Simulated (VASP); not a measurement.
# The crystal structure of VPt₃

VPt₃ in the cubic space group Pm3̄m; a = 3.831 Å. Cell and atoms were relaxed with PBEsol with D3(BJ) dispersion in VASP.

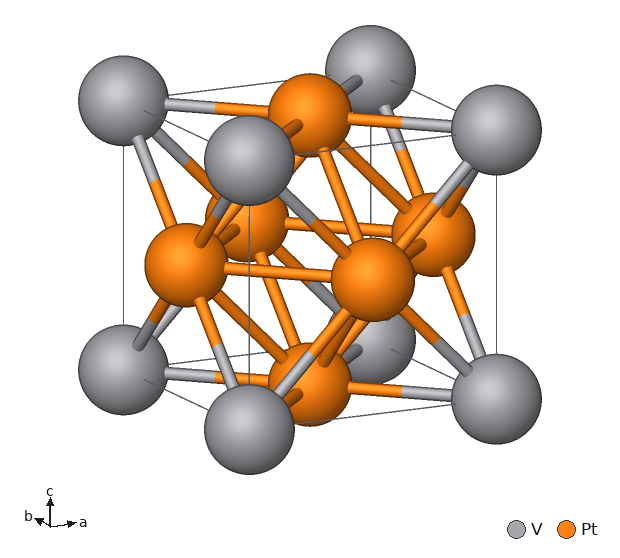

The frame is the conventional cell.

Around each V lie twelve Pt, at the corners of a regular cuboctahedron, 2.71 Å away. Each Pt has eight Pt and four V neighbours, 2.71 Å away, at the corners of a regular cuboctahedron.

With 1 formula unit in a cell of 56.2 Å³ the density is 18.79 g/cm³. The relaxed cell's volume is 3.7 % smaller than the measured one.

Cost of the run (VASP, cell relaxation, PBEsol+D3(BJ), spin-polarised, VPt3, 4 atoms, k-mesh 6×6×6, cutoff 520 eV): 79 s of wall time on 2 MPI ranks of Intel Xeon 6975P-C (Granite Rapids), shared host.
